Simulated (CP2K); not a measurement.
# PBE/DZVP-MOLOPT-SR-GTH (core potential) run of OF2 (oxygen difluoride)

Aim: the vertical singlet–triplet gap of OF2 (oxygen difluoride) at PBE/DZVP-MOLOPT-SR-GTH (core potential), from 2 runs. 

The calculation is run with CP2K 2026.2.

3 further runs of the same task are left out: 1 that didn't finish, 2 set aside as unsound or not needed.

**Measured values to compare with.**

From NIST CCCBDB, for the gas: dipole moment 0.3 D.

How close the calculation comes is told below.

## (1) The structure to begin with

OF2: 3 atoms, total charge 0, spin state singlet. As SMILES, `FOF`. The shape is that of a PBE0-D4/def2-TZVP optimisation.

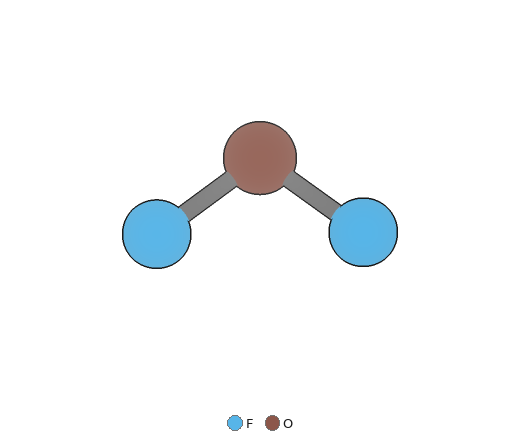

The structure, seen from a chosen angle (fluorine blue, oxygen brown).

## (2) The energy at PBE/DZVP-MOLOPT-SR-GTH (core potential)

File run.inp:

```
&GLOBAL
   PROJECT_NAME run
   RUN_TYPE ENERGY
   PRINT_LEVEL MEDIUM
&END

&FORCE_EVAL
   METHOD QUICKSTEP
   &DFT
      BASIS_SET_FILE_NAME BASIS_MOLOPT
      POTENTIAL_FILE_NAME GTH_POTENTIALS
      &QS
         METHOD GPW
         EPS_DEFAULT 1.0E-10
      &END
      &MGRID
         CUTOFF 400
         REL_CUTOFF 50
         NGRIDS 4
      &END
      &POISSON
         PERIODIC NONE
         POISSON_SOLVER MULTIPOLE
      &END
      &SCF
         SCF_GUESS ATOMIC
         EPS_SCF 1.0E-06
         MAX_SCF 100
         ADDED_MOS 5
         &DIAGONALIZATION
            ALGORITHM STANDARD
         &END
         &MIXING
            METHOD PULAY_MIXING
            ALPHA 0.4
            NBUFFER 8
         &END
      &END
      &XC
         &XC_FUNCTIONAL PBE
         &END
      &END
      &PRINT
         &MOMENTS
            PERIODIC F
            REFERENCE COM
            MAX_MOMENT 1
         &END
         &MO ON
            ENERGIES T
            OCCUPATION_NUMBERS T
            NDIGITS 6
            &EACH
               QS_SCF 0
            &END
            ADD_LAST NUMERIC
         &END
         &HIRSHFELD OFF
         &END
      &END
   &END
   &SUBSYS
      &CELL
         ABC 8.9 7.9 8
         PERIODIC NONE
      &END
      &COORD
         UNIT bohr
         F      1.8014570    -0.6424313     0.9226966
         O      0.0009827     1.0656355     0.1172386
         F     -1.8024397    -0.4232231    -1.0399352
      &END
      &TOPOLOGY
         &CENTER_COORDINATES
         &END
      &END
      &KIND F
         BASIS_SET DZVP-MOLOPT-SR-GTH-q7
         POTENTIAL GTH-PBE-q7
      &END
      &KIND O
         BASIS_SET DZVP-MOLOPT-SR-GTH-q6
         POTENTIAL GTH-PBE-q6
      &END
   &END
&END
```

On the command line:

```bash
$ OMP_NUM_THREADS=1 cp2k.psmp -i run.inp > run.out 2>&1
```

The program printed (excerpt; [...] marks lines left out):

```text
CP2K| version string:                                       CP2K version 2026.2
[...]
 GLOBAL| Method name                                                        CP2K
[...]
 GLOBAL| Run type                                                         ENERGY
[...]
 DFT| Spin restricted Kohn-Sham (RKS) calculation                            RKS
 DFT| Multiplicity                                                             1
[...]
 DFT| Charge                                                                   0
[...]
 FUNCTIONAL| PBE:
 QS| Method:                                                                 GPW
[...]
 QS| Density cutoff [a.u.]:                                                200.0
[...]
 QS| Relative density cutoff [a.u.]:                                        25.0
[...]
                             - Atoms:                                          3
[...]
                             - Spherical basis functions:                     39
[...]
 Number of electrons:                                                         20
[...]
     1 NoMix/Diag. 0.40E+00    0.6     0.60172035       -64.4700509174 -6.45E+01
[...]
    12 Pulay/Diag. 0.40E+00    0.6     0.00000100       -64.2835038039  5.01E-06
  *** SCF run converged in    12 steps ***
[...]
  Overlap energy of the core charge distribution:               0.00000000000004
  Self energy of the core charge distribution:               -170.15107252372459
  Core Hamiltonian energy:                                     47.57860894189527
  Hartree energy:                                              70.91499164250835
  Exchange-correlation energy:                                -12.62603186460724
  Total energy:                                               -64.28350380392818
[...]
                     Mulliken Population Analysis
 #  Atom  Element  Kind  Atomic population                           Net charge
       1     F        1          7.040229                             -0.040229
       2     O        2          5.919498                              0.080502
       3     F        1          7.040273                             -0.040273
 # Total charge                             20.000000                  0.000000
[...]
  Dipole moment [Debye]
    X=  0.3053132E-03 Y=  0.2009021E+00 Z=  0.2183714E-01  Total=      0.2020857
 ENERGY| Total FORCE_EVAL ( QS ) energy [hartree]            -64.283503803928184
[...]
```

Wall time 8.4 s (1 thread of Arm Neoverse V1, shared host); peak memory 0.78 GiB.

## (3) The triplet at the same level

File molecule.inp:

```
&global
 project molecule
 run_type ENERGY
 print_level MEDIUM
&end global
&force_eval
 method QUICKSTEP
 &dft
  basis_set_file_name BASIS_MOLOPT
  potential_file_name GTH_POTENTIALS
  charge 0
  multiplicity 3
  uks T
  # Quickstep
  &qs
   method GPW
   eps_default 1.0E-10
  &end qs
  &mgrid
   cutoff 400
   rel_cutoff 50
   ngrids 4
  &end mgrid
  # no periodic images
  &poisson
   periodic NONE
   poisson_solver MULTIPOLE
  &end poisson
  &scf
   scf_guess ATOMIC
   eps_scf 1.0E-06
   max_scf 40
   &ot ON
    minimizer CG
    preconditioner FULL_SINGLE_INVERSE
   &end ot
   &outer_scf
    eps_scf 1.0E-06
    max_scf 5
   &end outer_scf
  &end scf
  &xc
   &xc_functional PBE
   &end xc_functional
  &end xc
  # extra output
  &print
   &moments
    periodic F
    reference COM
    max_moment 1
   &end moments
   &mo_cubes
    nlumo 1
    nhomo -1
    write_cube F
   &end mo_cubes
   &hirshfeld OFF
   &end hirshfeld
  &end print
 &end dft
 &subsys
  &cell
   abc [angstrom] 8.9 7.9 8
   periodic NONE
  &end cell
  &coord
   UNIT bohr
   F      1.8014570    -0.6424313     0.9226966
   O      0.0009827     1.0656355     0.1172386
   F     -1.8024397    -0.4232231    -1.0399352
  &end coord
  &topology
   &center_coordinates
   &end center_coordinates
  &end topology
  &kind F
   basis_set DZVP-MOLOPT-SR-GTH-q7
   potential GTH-PBE-q7
  &end kind
  &kind O
   basis_set DZVP-MOLOPT-SR-GTH-q6
   potential GTH-PBE-q6
  &end kind
 &end subsys
&end force_eval
```

On the command line:

```bash
$ OMP_NUM_THREADS=1 cp2k.psmp molecule.inp > molecule.out
```

The program printed (excerpt; [...] marks lines left out):

```text
CP2K| version string:                                       CP2K version 2026.2
[...]
 GLOBAL| Method name                                                        CP2K
[...]
 GLOBAL| Run type                                                         ENERGY
[...]
 DFT| Spin unrestricted (spin-polarized) Kohn-Sham calculation               UKS
 DFT| Multiplicity                                                             3
[...]
 DFT| Charge                                                                   0
[...]
 FUNCTIONAL| PBE:
 QS| Method:                                                                 GPW
[...]
 QS| Density cutoff [a.u.]:                                                200.0
[...]
 QS| Relative density cutoff [a.u.]:                                        25.0
[...]
                             - Atoms:                                          3
[...]
                             - Spherical basis functions:                     39
[...]
 Number of electrons:                                                         11
[...]
     1 OT CG       0.80E-01    0.9     0.12558542       -62.5289148118 -6.25E+01
[...]
    14 OT CG       0.66E-01    1.0     0.00000096       -64.1694144307 -1.09E-10
  *** SCF run converged in    14 steps ***
[...]
  Overlap energy of the core charge distribution:               0.00000000000004
  Self energy of the core charge distribution:               -170.15107252372459
  Core Hamiltonian energy:                                     47.99025673660030
  Hartree energy:                                              70.65763703692178
  Exchange-correlation energy:                                -12.66623568046039
  Total energy:                                               -64.16941443066287
[...]
                     Mulliken Population Analysis
 #  Atom  Element  Kind  Atomic population (alpha,beta) Net charge  Spin moment
       1     F        1         3.755725     3.323943    -0.079668     0.431782
       2     O        2         3.488385     2.352235     0.159380     1.136150
       3     F        1         3.755890     3.323822    -0.079712     0.432068
 # Total charge and spin       11.000000     9.000000     0.000000     2.000000
[...]
  Dipole moment [Debye]
    X=  0.8517606E-03 Y=  0.6267109E+00 Z=  0.6905293E-01  Total=      0.6305042
[...]
 HOMO - LUMO gap [eV] :    3.172637
 ENERGY| Total FORCE_EVAL ( QS ) energy [hartree]            -64.169414430662869
[...]
```

Run time: 85 s. Hardware: 1 thread of Arm Neoverse V1, shared host; peak memory 0.61 GiB.

## (4) Results

Level: PBE/DZVP-MOLOPT-SR-GTH (core potential).

| quantity | value |
| --- | --- |
| singlet: total energy | -64.28350 Eh |
| singlet: dipole moment | 0.20 D |
| singlet: HOMO energy | -7.41 eV |
| singlet: LUMO energy | -3.61 eV |
| singlet: HOMO–LUMO gap | 3.81 eV |
| triplet: total energy | -64.16941 Eh |
| triplet: dipole moment | 0.63 D |
| triplet: HOMO energy (highest over α and β) | -4.08 eV |
| triplet: ⟨S²⟩ | 2.005 |
| vertical energy of the triplet above the singlet | 3.105 eV |

At this shape the triplet lies 3.10 eV (300 kJ/mol) above the singlet. At PBE/DZVP-MOLOPT-SR-GTH: The measured dipole moment is 0.30 D (NIST CCCBDB); the computed value is 0.10 D (33 %) too low.
